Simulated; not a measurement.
## BiTe: single-point calculation

System: BiTe (Fm-3m, 2 atoms in the cell).
Method: DFT, PBE, plane waves, PAW, no spin polarisation.

The structure derives from an entry of the Crystallography Open Database. Some settings of this run were made unusual or wrong on purpose.

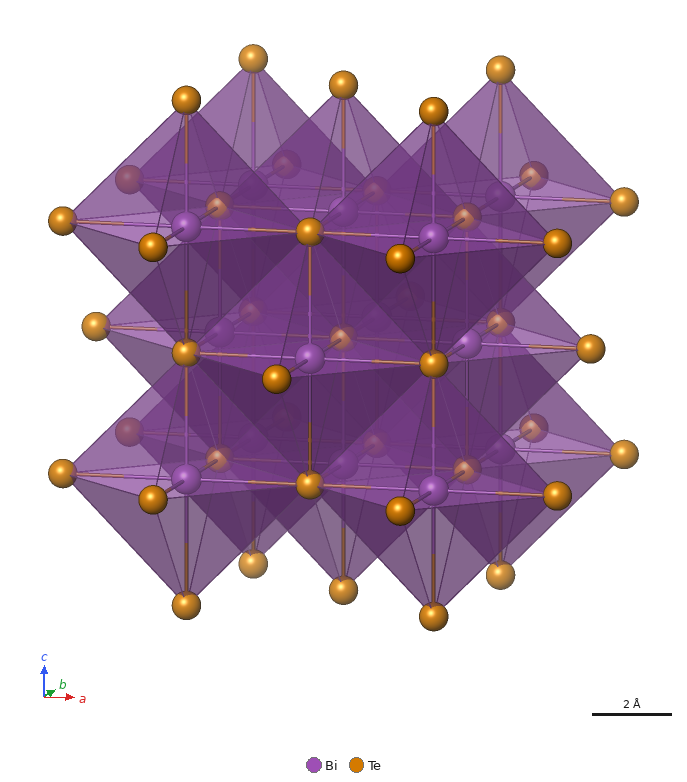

Fig. 1: The input geometry (polyhedral view of the cell 4 times as large as that of the calculation, set on its symmetry axes, seen slightly off an axis; polyhedra are completed across the faces of the cell).

## Input
```yaml
crystal:
  lattice:
    - [0.0, 3.2511941619, 3.2511941619]
    - [3.2511941619, 0.0, 3.2511941619]
    - [3.2511941619, 3.2511941619, 0.0]
  atoms:
    - { symbol: Bi, position: [0.0, 0.0, 0.0] }
    - { symbol: Te, position: [0.5, 0.5, 0.5] }
basis:
  ecutwfc: 420
kpoints:
  mp_grid: { grid: [12, 11, 13] }
hamiltonian:
  xc: pbe
scf:
  occupations: { method: gaussian, width: 0.1 }
  max_iter: 100
output:
  forces: true
  eigenvalues: true
  stress: true
```

Launched with:
```bash
dft run input.yaml --threads 1 --pin off --max-ram 2560MiB --backend cpu --events-out ev --progress --plain --runs-dir out
```

## Output
```
Warning: crystal.symmetry: narrowed to the stabiliser of the k-point mesh — unitary ops 48 → 2; excluded 46 operations that carry a point of the 12×11×13 mesh (shift [0, 0, 0]) off the mesh (the run samples exactly the mesh kpoints.mp_grid names, as under crystal.symmetry.detect: false, and its converged state has the mesh's symmetry, not the crystal's; ε∞, the Born charges and the force constants of a linear response (`dielectric:` by the response, `phonons.method: dfpt`) are averaged over those of the crystal's operations that the state keeps within a tolerance, where `mesh_tensors`, `unaveraged_element` or `gamma_mean_max_change_ev_ang2` stands beside them; a row that `dielectric.field_direction` solves alone is averaged likewise, with nothing beside; a Γ-centred mesh of equal divisions is mapped onto itself by every operation and keeps the whole group, as does a half-shifted one under kpoints.further_shifts: images)
Engine: dft, x86_64-unknown-linux-gnu
Pseudopotentials: kind: paw
Pseudopotential: Bi, paw, valence charge 15, recommended cutoff 420 eV (normal), Bi.paw
Pseudopotential: Te, paw, valence charge 16, recommended cutoff 420 eV (normal), Te.paw
Functional definition: PBE
  parameter kappa = 0.804
  parameter beta = 0.06672455060314922
  exchange = pbe_x(kappa = kappa, mu = beta*pi^2/3)
  correlation = pbe_c(beta = beta)
Crystal: 2 atoms, lattice volume = 68.732 Å³
Basis set: ecut = 420 eV, 1363 PW (Γ), exchange–correlation on 64×64×64 points (8 copies of the dense FFT grid, shifted against one another)
Bands: 20, of which v1, the nominal top of the filled ones, is band 16 counted from 1 (15 counted from 0)
Symmetry: 2 space group operations
k-points: 859 of 1716
Non-local potential: Bi, projectors of the file, l = 0: 2, l = 1: 2, l = 2: 2, l = 3: 2
Non-local potential: Te, projectors of the file, l = 0: 2, l = 1: 2, l = 2: 2, l = 3: 2
PAW form: soft (Blöchl's): semilocal exchange-correlation on the pseudo side does not see the compensation charge
PAW one-centre angular grid: Bi, 590 points (default); XC on 64 Gauss nodes
PAW one-centre angular grid: Te, 590 points (default); XC on 64 Gauss nodes
Initial density: superposition of atomic densities (neutral atoms: chi_scale 0, normalization atom), corrected by the library's trained network
Initial wavefunctions: pseudopotential atomic-orbital guess
Functional: x = pbe(κ = 0.804, μ = 0.2195149727645171), c = pbe(β = 0.06672455060314922)
SCF iter   1: F=—  HF=-19376.657866 eV  |F-HF|=—  |Δ(HF+E_count)|=         —  Δρ=1.04e-3  dr2=1.49e-3  ethr=1.77e-3  ⟨swp⟩=6.2  Hψ=87546  notcnv=0
preconditioner: auto → LDOS  [metal: Δε(μ)=0.002 eV  Ē_g=9.406 eV  σ=0.100 eV  W_gap=0.01  n_scr=14 (ndim 8)  ℏωp=14.9 eV  f_vac=0.013  D(μ)=1.32/eV (n_scr^D=8)  β→1.0]
SCF iter   2: F=—  HF=-19376.656178 eV  |F-HF|=—  |Δ(HF+E_count)|=   1.69e-3  Δρ=5.92e-4  dr2=1.65e-4  ethr=4.81e-6  ⟨swp⟩=2.0  Hψ=37457  notcnv=0  defer=6
SCF iter   3: F=—  HF=-19376.656119 eV  |F-HF|=—  |Δ(HF+E_count)|=   5.90e-5  Δρ=2.45e-4  dr2=3.73e-5  ethr=5.33e-7  ⟨swp⟩=2.0  Hψ=30188  notcnv=0  defer=6
SCF iter   4: F=—  HF=-19376.656101 eV  |F-HF|=—  |Δ(HF+E_count)|=   1.81e-5  Δρ=1.09e-4  dr2=7.65e-6  ethr=1.20e-7  ⟨swp⟩=2.0  Hψ=23224  notcnv=0  defer=6
SCF iter   5: F=—  HF=-19376.656097 eV  |F-HF|=—  |Δ(HF+E_count)|=   4.03e-6  Δρ=3.28e-5  dr2=7.14e-7  ethr=2.47e-8  ⟨swp⟩=2.1  Hψ=29890  notcnv=0  defer=6
SCF iter   6: F=-19376.656096 eV  HF=-19376.656096 eV  |F-HF|=2.01e-8  |Δ(HF+E_count)|=   3.62e-7  Δρ=5.52e-6  dr2=1.87e-8  ethr=3.23e-10  ⟨swp⟩=6.1  Hψ=95835  notcnv=0
SCF 1 converged in 6 iterations: F = -19376.656096 eV  dr2 = 1.87e-8
  greatest PAW one-centre occupation: 0.998 electrons in one spin orbital (limit 2), on the Te atom at site 1 (counted from 0), in its partial waves of l = 2
```

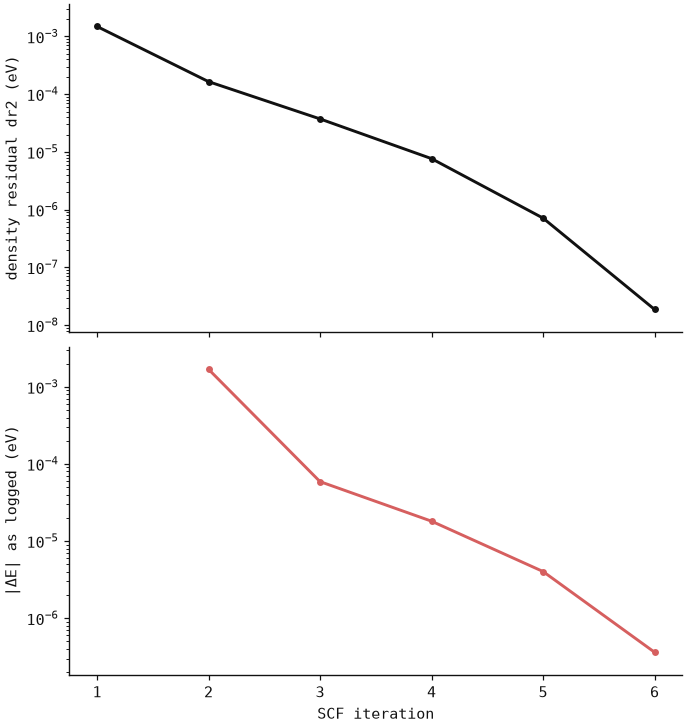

Fig. 2: Convergence of the self-consistent field: density residual dr2 and size of the energy change against the SCF iteration. The residual falls at every step.

```
SCF converged after 6 iterations
Free energy (F): -19376.656096 eV
Harris-Foulkes:  -19376.656096 eV  (|F-HF|=2.01e-8)
Internal energy: -19376.649452 eV  (E = F + TS)
E sigma→0 (E₀):  -19376.652774 eV
Entropy (-TS):   -0.006644 eV (-3.322 meV/atom)
Fermi energy:    9.584348 eV
--- Per-component energies (eV) ---
  E_band       = -370.225418
  E_kinetic    = 481.335971
  E_local      = -2784.988406  (includes V_loc(G=0)·N_el)
  E_nonlocal   = 249.879394
  E_hartree    = 1298.500008
  E_xc         = -275.319869
  E_vxc        = -247.928108  (∫ρ·V_xc dr)
  E_paw        = -15325.023315  (= ΣΔE_a)
  E_vpaw       = -665.515167  (= ΣTr[D̂ρ^β])
  E_aug_tail   = -0.000567  (compensation charges beyond the density's cutoff)
  E_ewald      = -3021.032668
  E_smearing   = -0.006644  (= −TS)
  E_closure    = -0.000000  (closes the sum)
  Σ components = -19376.656096   (vs F -19376.656096, Δ=0.00e0)
--- Forces (eV/Å), atoms counted from 1 ---
  atom   1  Bi     0.00000000     0.00000000     0.00000000
  atom   2  Te     0.00000000     0.00000000     0.00000000
  max |Σ_I F_I| component: 0.00e0 eV/Å
--- Stress (GPa, compression-positive) ---
        0.066125       0.041414       0.009710
        0.041414       0.033191       0.009933
        0.009710       0.009933      -0.076764
  P = ⅓ Tr σ = 0.0075 GPa (0.075 kbar)
--- Band table (eV; the first three rows and the last of 859) ---
  k-point 0: bands = ["-27.6546", "-27.6539", "-27.6538", "-27.6534", "-27.6530", "-13.5555", "-13.5528", "-13.5524", "-13.5513", "-13.5494", "-3.8220", "1.4208", "7.0852", "7.0886", "7.0893", "11.7175", "11.7190", "11.7196", "14.3073", "14.3078"]
  k-point 1: bands = ["-27.6546", "-27.6538", "-27.6538", "-27.6534", "-27.6530", "-13.5557", "-13.5527", "-13.5525", "-13.5510", "-13.5492", "-3.7702", "1.2922", "7.1035", "7.1057", "7.1404", "11.4537", "11.5044", "11.5061", "14.2169", "14.4139"]
  k-point 2: bands = ["-27.6546", "-27.6538", "-27.6537", "-27.6533", "-27.6529", "-13.5564", "-13.5534", "-13.5518", "-13.5501", "-13.5486", "-3.6154", "0.9362", "7.1564", "7.1584", "7.2748", "10.8677", "10.9976", "10.9994", "14.1653", "14.7241"]
  k-point 858: bands = ["-27.6548", "-27.6535", "-27.6533", "-27.6530", "-27.6527", "-13.5685", "-13.5523", "-13.5482", "-13.5431", "-13.5427", "-2.0729", "-0.4467", "4.0978", "5.5842", "5.8624", "12.0722", "12.6021", "13.1382", "14.3281", "18.3981"]
```

## What the run reported

| quantity | value |
| --- | --- |
| outcome | converged |
| space group (tolerance 0.01 Å) | Fm-3m (225) |
| electrons treated | 31 |
| free energy | −19376.6561 eV |
| Fermi energy | 9.584 eV |
| gap on the k-point mesh | none (metallic) |
| pressure | 0.01 GPa |
| largest force (length of the vector) | under 0.001 eV/Å |
| hardware | 1 thread of Intel Xeon (Granite Rapids), 32 GiB of memory available, shared host |
| wall time | 32 s |
| peak memory | 1.1 GiB |

The input was spoiled on purpose: a mesh that breaks the symmetry (`kpoints.mp_grid.grid`). The mesh lacks the symmetry of the lattice, so spurious forces and shear stress can appear. The run converged all the same; its numbers are those of the faulty input and shouldn't be used. Warnings of the run: the k-point mesh lowers the symmetry that the run can use.
